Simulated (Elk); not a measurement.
**How TiTe2 absorbs and reflects light**

Aim: the dielectric function of TiTe2, and the optical constants that follow from it.

Calculated with Elk 11.2.3 (patched build); DFT, PBE, all-electron APW+lo, Dirac cores, scalar-relativistic bands, independent-particle optical response without local fields.

## Step 1: Set-up

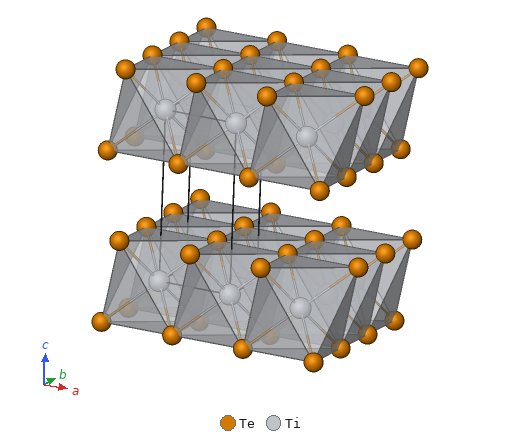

The starting structure, seen slightly off an axis (tellurium orange, titanium light grey). 2×2×1 cells are drawn. Some periodic images of atoms are drawn too.

## Step 2: Ground state

The self-consistent density comes first; it also tells whether there is a gap, which decides the occupations and the need for a Drude term.

This step: DFT, PBE, all-electron APW+lo, Dirac cores, scalar-relativistic bands, ground state (Elk 11.2.3 (patched build)).

File elk.in:

```
tasks
  0
  120

xctype
  20

nempty
  8

lorbcnd
  .true.

rgkmax
  7.0

swidth
  0.0018375

maxscl
  100

epsengy
  1e-05

sppath
  './'

avec
  7.137495572718 0.000000000000 0.000000000000
  -3.568747786359 6.181252485373 0.000000000000
  0.000000000000 0.000000000000 12.279440357818

atoms
  2
  'Te.in'
  2
  0.333333333333 0.666666666667 0.737200000000   0.000 0.000 0.000
  0.666666666667 0.333333333333 0.262800000000   0.000 0.000 0.000
  'Ti.in'
  1
  0.000000000000 0.000000000000 0.000000000000   0.000 0.000 0.000

ngridk
  6 6 3
```

Launch:

```console
$ OMP_NUM_THREADS=2 elk
```

Numbers of over 12 decimals in the logs are rounded to 6 here.

What it wrote:

```text
┌─────────────────────────┐
│ Elk code version 11.2.3 │
└─────────────────────────┘

All units are atomic (Hartree, Bohr, etc.)

┌─────────────────────────────────────────────────┐
│ Ground-state run starting from atomic densities │
└─────────────────────────────────────────────────┘

Lattice vectors :
   7.137495573       0.000000000       0.000000000
  -3.568747786       6.181252485       0.000000000
   0.000000000       0.000000000       12.27944036

Reciprocal lattice vectors :
  0.8803067187      0.5082453210      -0.000000000
   0.000000000       1.016490642       0.000000000
   0.000000000      -0.000000000      0.5116833605

Unit cell volume      :    541.7524817
Brillouin zone volume :   0.4578663168

Muffin-tin inner radius fraction :   0.1000000000E-01

Nuclei treated as point charges

Species : 1 (Te)
 parameters loaded from : Te.in
 name : tellurium
 nuclear charge    :   -52.00000000
 electronic charge :    52.00000000
 atomic mass :    232600.5708
 muffin-tin radius :    2.600000000
 number of radial points in muffin-tin :   1193
 inner part over the whole radius :   0.9992174838E-02
 number on inner part of muffin-tin    :    851
 approximate nuclear radius :   0.8944870508E-04
 number of mesh points to nuclear radius :    430
 atomic positions (lattice), magnetic fields (Cartesian) :
  1 :   0.33333333 -0.33333333 -0.26280000    0.00000000  0.00000000  0.00000000
  2 :  -0.33333333  0.33333333  0.26280000    0.00000000  0.00000000  0.00000000

Species : 2 (Ti)
 parameters loaded from : Ti.in
 name : titanium
 nuclear charge    :   -22.00000000
 electronic charge :    22.00000000
 atomic mass :    87256.20317
 muffin-tin radius :    2.400000000
 number of radial points in muffin-tin :    993
 inner part over the whole radius :   0.9985722337E-02
 number on inner part of muffin-tin    :    699
 approximate nuclear radius :   0.6805665174E-04
 number of mesh points to nuclear radius :    325
 atomic positions (lattice), magnetic fields (Cartesian) :
  1 :   0.00000000  0.00000000  0.00000000    0.00000000  0.00000000  0.00000000

Total number of atoms per unit cell :    3
Total muffin-tin volume :    205.1501891
 ratio of muffin-tin to unit cell volume :   0.3786788173

Spin treatment :
 spin-unpolarised

Number of Bravais lattice symmetries :   24
Number of crystal symmetries         :   12
Crystal has inversion symmetry
Real symmetric eigensolver will be used

k-point grid :      6     6     3
k-point offset :    0.000000000       0.000000000       0.000000000
k-point set is reduced with full crystal symmetry group
Total number of k-points :       17

Muffin-tin radius times maximum |G+k| :    7.000000000
 using average radius
Maximum |G+k| for APW functions       :    2.763157895
Maximum (1/2)|G+k|²                   :    3.817520776
Maximum |G| for potential and density :    12.00000000
Constant for pseudocharge density :    8
 order of it for each species :   15  15
 order of it for pair densities of each species (exact exchange by exxq0 0: 15) :   10   8
Radial integration step length :    1

G-vector grid sizes :     28    28    48
Number of G-vectors :    15785

Maximum angular momentum used for
 APW functions            :    8
 outer part of muffin-tin :    6
 inner part of muffin-tin :    2

Total nuclear charge    :   -126.0000000
Total core charge       :    82.00000000
Total valence charge    :    44.00000000
Total excess charge     :    0.000000000
Total electronic charge :    126.0000000

Effective Wigner radius, rₛ :    1.008743118

Number of empty states         :     24
Total number of valence states :     47
Total number of core states    :     82

Conduction state local-orbitals added automatically
Third-order local-orbitals added for an l without core states : F
Total number of local-orbitals :    190

Exchange-correlation functional :     20     0     0
 Perdew-Burke-Ernzerhof, Phys. Rev. Lett. 77, 3865 (1996)
 gradient requirement :    1
 generalised gradient approximation (GGA)

Smearing type :    3
 Fermi-Dirac
Smearing width :   0.1837500000E-02
Effective electronic temperature (K) :    580.2366081

Mixing type :    3
 Broyden mixing, J. Phys. A: Math. Gen. 17, L317 (1984)

Kohn-Sham potential initialised from atomic data

┌──────────────────────────────┐
│ Self-consistent loop started │
└──────────────────────────────┘

┌─────────────────┐
│ Loop number : 1 │
└─────────────────┘

Energies :
 Fermi                       :     0.106301
 sum of occupied eigenvalues :     -8767.8663770542
 electron kinetic            :      15236.018749572
 core electron kinetic       :      14834.075982114
 Coulomb                     :     -29290.138724457
 Coulomb potential           :     -23478.880728936
 nuclear-nuclear             :     -1417.5464801566
 electron-nuclear            :     -32293.288474973
 Hartree                     :      4420.6962306731
 Madelung                    :     -17550.698359989
 xc potential                :     -525.00439769046
 exchange                    :     -387.88488069593
 correlation                 :     -6.601775
 electron entropic           :    -0.29744227109908E-03
 total energy                :     -14448.606927568

Density of states at Fermi energy :    23.42717536
 (states/Hartree/unit cell)

Estimated indirect band gap :   0.5587383503E-02
 from k-point 11 to k-point 4
Estimated direct band gap   :   0.1783235473E-01
 at k-point 2

Charges :
 core                        :    82.00000000
 valence                     :    44.00000000
 interstitial                :    5.850733390
 muffin-tins (core leakage)
  species : 1 (Te)
   atom 1                    :    49.87914902     (  0.4108585886E-03)
   atom 2                    :    49.87914902     (  0.4108585886E-03)
  species : 2 (Ti)
   atom 1                    :    20.39096858     ( -0.2204188050E-06)
 total in muffin-tins        :    120.1492666
 total calculated charge     :    125.9981883
 total charge                :    126.0000000
 error                       :   0.1811732913E-02

┌─────────────────┐
│ Loop number : 2 │
└─────────────────┘

Energies :
 Fermi                       :     0.107796
 sum of occupied eigenvalues :     -8767.7659050661
 electron kinetic            :      15236.051199455
 core electron kinetic       :      14834.060812087
 Coulomb                     :     -29290.163970823
 Coulomb potential           :     -23478.871143889
 nuclear-nuclear             :     -1417.5464801566
 electron-nuclear            :     -32293.341894242
 Hartree                     :      4420.7244035756
 Madelung                    :     -17550.728398878
 xc potential                :     -524.94596063237
 exchange                    :     -387.88288283075
 correlation                 :     -6.601629
 electron entropic           :    -0.29818168567890E-03
 total energy                :     -14448.597581349

Density of states at Fermi energy :    23.51860021
 (states/Hartree/unit cell)

Estimated indirect band gap :   0.5579623321E-02
 from k-point 11 to k-point 4
Estimated direct band gap   :   0.1789985963E-01
 at k-point 2

Charges :
 core                        :    82.00000000
 valence                     :    44.00000000
 interstitial                :    5.851902124
 muffin-tins (core leakage)
  species : 1 (Te)
   atom 1                    :    49.88629934     (  0.4106638067E-03)
   atom 2                    :    49.88629934     (  0.4106638067E-03)
  species : 2 (Ti)
   atom 1                    :    20.37549919     ( -0.2204198619E-06)
 total in muffin-tins        :    120.1480979
 total calculated charge     :    125.9981897
 total charge                :    126.0000000
 error                       :   0.1810282687E-02

RMS change in Kohn-Sham potential (target) :   0.1965766519     (  0.1000000000E-05)
Absolute change in total energy (target)   :   0.9346219631E-02 (  0.1000000000E-04)

[... 15 loops left out ...]

┌──────────────────┐
│ Loop number : 18 │
└──────────────────┘

Energies :
 Fermi                       :     0.230432
 sum of occupied eigenvalues :     -8753.8534649201
 electron kinetic            :      15237.811098631
 core electron kinetic       :      14833.233722433
 Coulomb                     :     -29290.938217050
 Coulomb potential           :     -23477.018703377
 nuclear-nuclear             :     -1417.5464801566
 electron-nuclear            :     -32296.564456577
 Hartree                     :      4423.1727196836
 Madelung                    :     -17552.428865361
 xc potential                :     -514.64586017345
 exchange                    :     -387.97319584266
 correlation                 :     -6.598140
 electron entropic           :    -0.43041579882484E-03
 total energy                :     -14447.698884975

Density of states at Fermi energy :    36.61718456
 (states/Hartree/unit cell)

Estimated indirect band gap :   0.3797380118E-02
 from k-point 10 to k-point 4
Estimated direct band gap   :   0.1343738971E-01
 at k-point 2

Charges :
 core                        :    82.00000000
 valence                     :    44.00000000
 interstitial                :    5.720453802
 muffin-tins (core leakage)
  species : 1 (Te)
   atom 1                    :    50.00801043     (  0.4020653366E-03)
   atom 2                    :    50.00801043     (  0.4020653366E-03)
  species : 2 (Ti)
   atom 1                    :    20.26352534     ( -0.2204306977E-06)
 total in muffin-tins        :    120.2795462
 total calculated charge     :    125.9982217
 total charge                :    126.0000000
 error                       :   0.1778337521E-02

RMS change in Kohn-Sham potential (target) :   0.8507370790E-08 (  0.1000000000E-05)
Absolute change in total energy (target)   :   0.4414729119E-05 (  0.1000000000E-04)

Convergence targets achieved

┌──────────────────┐
│ Loop number : 19 │
└──────────────────┘

Energies :
 Fermi                       :     0.230432
 sum of occupied eigenvalues :     -8753.8534650301
 electron kinetic            :      15237.811098659
 core electron kinetic       :      14833.233722517
 Coulomb                     :     -29290.938217102
 Coulomb potential           :     -23477.018703473
 nuclear-nuclear             :     -1417.5464801566
 electron-nuclear            :     -32296.564456560
 Hartree                     :      4423.1727196145
 Madelung                    :     -17552.428865366
 xc potential                :     -514.64586021602
 exchange                    :     -387.97319583843
 correlation                 :     -6.598140
 electron entropic           :    -0.43041580220925E-03
 total energy                :     -14447.698884995

Density of states at Fermi energy :    36.61718488
 (states/Hartree/unit cell)

Estimated indirect band gap :   0.3797379924E-02
 from k-point 10 to k-point 4
Estimated direct band gap   :   0.1343738963E-01
 at k-point 2

Charges :
 core                        :    82.00000000
 valence                     :    44.00000000
 interstitial                :    5.720453808
 muffin-tins (core leakage)
  species : 1 (Te)
   atom 1                    :    50.00801043     (  0.4020653371E-03)
   atom 2                    :    50.00801043     (  0.4020653371E-03)
  species : 2 (Ti)
   atom 1                    :    20.26352533     ( -0.2204309428E-06)
 total in muffin-tins        :    120.2795462
 total calculated charge     :    125.9982217
 total charge                :    126.0000000
 error                       :   0.1778337526E-02

┌──────────────────────────────┐
│ Self-consistent loop stopped │
└──────────────────────────────┘

Warning : core states of species 1 leak from the muffin-tin :   0.4020653371E-03

Wrote STATE.OUT
```

The job ended after 16 s (2 threads of Arm Neoverse V2, shared host; peak memory 0.1 GiB).

Read-outs, printed or worked out from the files:

```
total energy           : -14448 Ha
Fermi energy           : 6.270 eV
DOS at the Fermi level : 1.346 states/eV/cell
```

There are states at the Fermi level within the smearing, so the occupations stay smeared and the carriers get a Drude term.

## Step 3: Independent particles

With the density converged, the vertical transitions are summed over the zone.

This step: DFT, PBE, all-electron APW+lo, Dirac cores, scalar-relativistic bands, independent-particle optical response without local fields (Elk 11.2.3 (patched build)).

Changes to elk.in since step 2:

```diff
@@ -1,4 +1,10 @@
 tasks
-  0
-  120
+  121
+
+optcomp
+  1 1
+  3 3
+
+intraband
+  .true.
 
@@ -17,9 +23,7 @@
 swidth
-  0.0018375
+  0.0110248
 
-maxscl
-  100
-
-epsengy
-  1e-05
+wplot
+  400 100 0
+  0.0 1.10248
```

Launch:

```console
$ OMP_NUM_THREADS=2 elk
```

What it wrote:

```text
┌─────────────────────────────────┐
│ Elk code version 11.2.3 started │
└─────────────────────────────────┘

Info(readinput): the functional depends on the density's gradient
 muffin-tin radial points multiplied by    2.00000
 (not where nrmtscf is given)

┌────────────────────┐
│ Current task : 121 │
└────────────────────┘

Info(dielectric):
 dielectric tensor written to EPSILON_ij.OUT
 optical conductivity written to SIGMA_ij.OUT
 plasma frequency written to PLASMA_ij.OUT
 for components
  i = 1, j = 1
  i = 3, j = 3

┌──────────────────┐
│ Elk code stopped │
└──────────────────┘
```

Run time: 1.2 s. Hardware: 2 threads; peak memory 0.04 GiB; 2.6 s of CPU time.

Numbers from this step:

```
Drude plasma energy, first axis : 2.565 eV
```

Sum at mesh points, not converged in k. Im ε against photon energy; read off at these points:

```tsv
photon energy (eV)	E ∥ x	E ∥ z
1	45.0	6.69
2	11.5	9.55
3	10.7	14.4
4	8.92	9.78
5	6.15	7.72
6	4.06	5.43
7	7.24	5.54
8	4.60	4.68
9	3.42	3.82
10	3.23	2.73
11	1.94	1.73
12	1.31	1.43
13	1.01	0.988
14	0.807	0.727
15	0.536	0.540
16	0.423	0.391
17	0.334	0.292
```

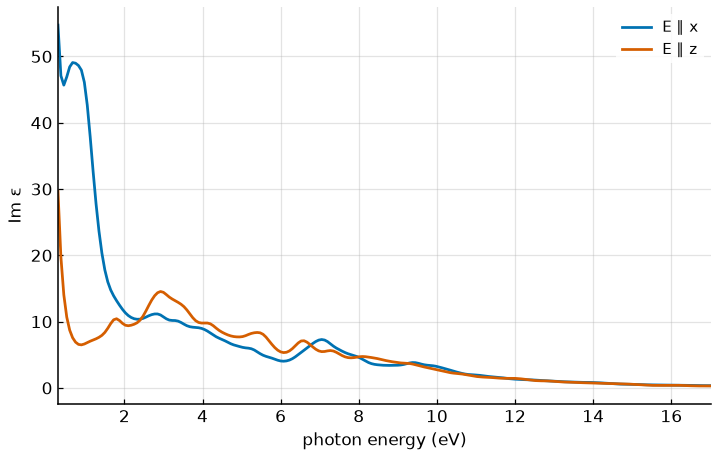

Im ε against photon energy.

Values under 1 per cm are given as 1; sum at mesh points, not converged in k. Absorption coefficient against photon energy:

```tsv
photon energy (eV)	E ∥ x (1/cm)	E ∥ z (1/cm)
0.97	4.6e5	92387
2.02	4.9e5	2.8e5
3.00	6.6e5	6.6e5
3.98	8.5e5	8.2e5
5.03	9.3e5	9.3e5
6.00	8.2e5	1.0e6
6.97	1.3e6	1.3e6
8.03	1.5e6	1.4e6
9.00	1.4e6	1.6e6
9.97	1.7e6	1.7e6
11.03	1.6e6	1.6e6
12.00	1.5e6	1.5e6
12.97	1.5e6	1.4e6
14.03	1.4e6	1.3e6
15.00	1.2e6	1.2e6
15.97	1.1e6	9.9e5
17.02	9.0e5	7.8e5
```

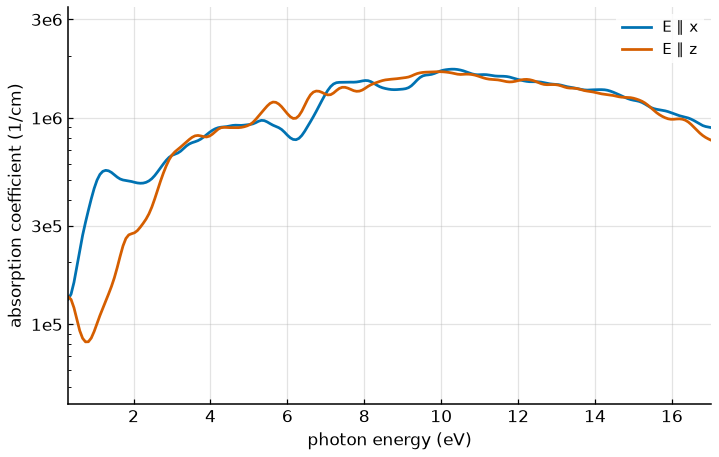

Absorption coefficient, plotted against photon energy.

Sum at mesh points, not converged in k. Loss function −Im 1/ε at q → 0 against energy loss; read off at these points:

```tsv
energy loss (eV)	E ∥ x	E ∥ z
1	0.0222	0.0364
2	0.0869	0.0482
3	0.0917	0.0584
4	0.112	0.0993
5	0.161	0.127
6	0.244	0.183
7	0.138	0.174
8	0.183	0.204
9	0.269	0.219
10	0.233	0.235
11	0.297	0.303
12	0.378	0.404
13	0.497	0.498
14	0.659	0.688
15	0.942	0.888
16	1.51	1.75
17	2.38	3.04
```

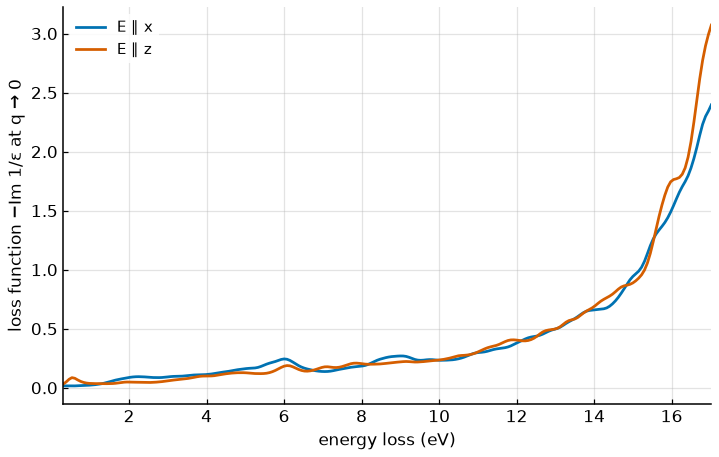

Loss function −Im 1/ε at q → 0 against energy loss.

The reflectivity at normal incidence has structure finer than the step of the table below, so its rows give means over 1 eV, whole bins alone (the curve runs from 0.3 to 17.0 eV). Peaks (eV: height): E ∥ x 1.1: 65.7, 8.1: 42.4, 11.8: 47.2; E ∥ z 3.0: 43.2, 5.6: 40.9, 6.8: 39.5, 10.9: 47.4, 12.4: 46.9, 15.4: 48.9, 16.5: 41.3.

Sum at mesh points, not converged in k. Reflectivity at normal incidence against photon energy; means over each step:

```tsv
photon energy (eV)	E ∥ x (%)	E ∥ z (%)
1	63.8	34.8
2	46.0	37.5
3	40.3	42.2
4	40.0	39.8
5	36.8	36.5
6	27.3	35.6
7	34.9	38.0
8	41.0	37.2
9	35.0	40.2
10	42.1	45.1
11	46.1	46.2
12	46.1	44.5
13	45.1	45.4
14	44.3	44.6
15	45.4	46.1
16	40.3	41.6
```

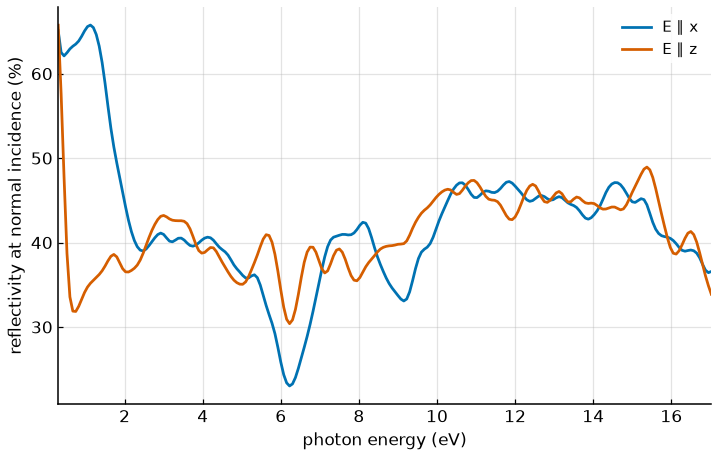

Reflectivity at normal incidence against photon energy.

Optical constants at common wavelengths, from n + ik = √ε:

```tsv
wavelength (nm)	n x	k x	R (%) x	1/α x	n z	k z	R (%) z	1/α z
1550	5.79	4.213	63.7	29 nm	3.28	1.018	32.2	121 nm
800	2.50	3.321	57.0	19 nm	3.80	1.155	37.6	55 nm
532	2.50	2.066	39.5	20 nm	3.58	1.376	37.4	31 nm
450	2.63	2.119	40.4	17 nm	3.63	1.890	42.0	19 nm
365	2.34	2.140	40.5	14 nm	2.86	2.241	42.6	13 nm
248	1.68	1.832	36.2	11 nm	2.12	1.823	35.1	11 nm
193	1.88	1.302	24.7	12 nm	1.92	1.726	33.2	8.9 nm
```

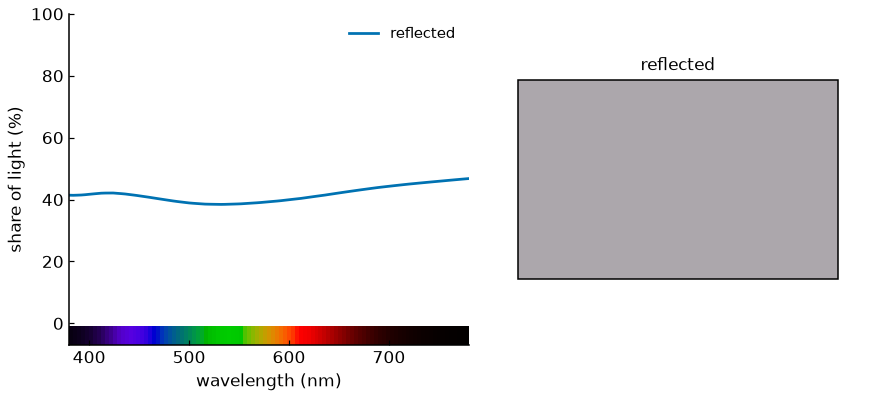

Light reflected across the visible range, with the colour that it makes of daylight (sRGB).

A polished face would reflect 39 % of daylight and look grey (CIE x = 0.313, y = 0.322 under D65).

## Step 4: Outcome

| Item | Value |
| --- | --- |
| Drude plasma energy, first axis | 2.56 eV |

**Reading.** At this level (PBE, independent particles) TiTe2 is a metal with a Drude plasma energy of 2.6 eV along x and 2.2 eV along z. The mesh is too coarse to trust the carriers' weight, the reflectivity or the colour to better than tens of per cent. Along x the bare Drude plasma energy is 2.6 eV; Re ε first rises through zero at 0.16 eV, far lower, because interband transitions screen the carriers. Im ε is 120 there, so the loss peak at that energy is weak. A polished face would reflect 39 % of daylight and look grey (CIE x = 0.313, y = 0.322 under D65). The carriers' damping of 0.3 eV is typed, not computed; at 0.8 eV the carriers give 7 % of Im ε along the first axis; the rest comes from the sum over bands, which at low energy also holds close bands and the noise of the mesh. Spin-orbit coupling is left out although heavy atoms are present. The curves end at 17 eV, about where the summed bands run out. The sum runs over mesh points 0.32 Å⁻¹ apart with no interpolation, so peaks are partly noise of the mesh, and the Drude plasma energy, a sum over the Fermi surface, isn't converged. Besides steps told in other documents, this task had 3 runs with a known fault of program or setting; those not told in a step above aren't shown.

[Machine, clock and banner lines and Python warnings are left out of the logs.]

[Logs are printed without paths, hosts, clocks, repeated set-up lines and the standing remarks that a program may print on its own settings, such as how far it seeks lower states.]

[Hosts, paths, dates, database ids (printed as entryN), source tags and the programs' standing remarks are cut or masked in the printed files.]
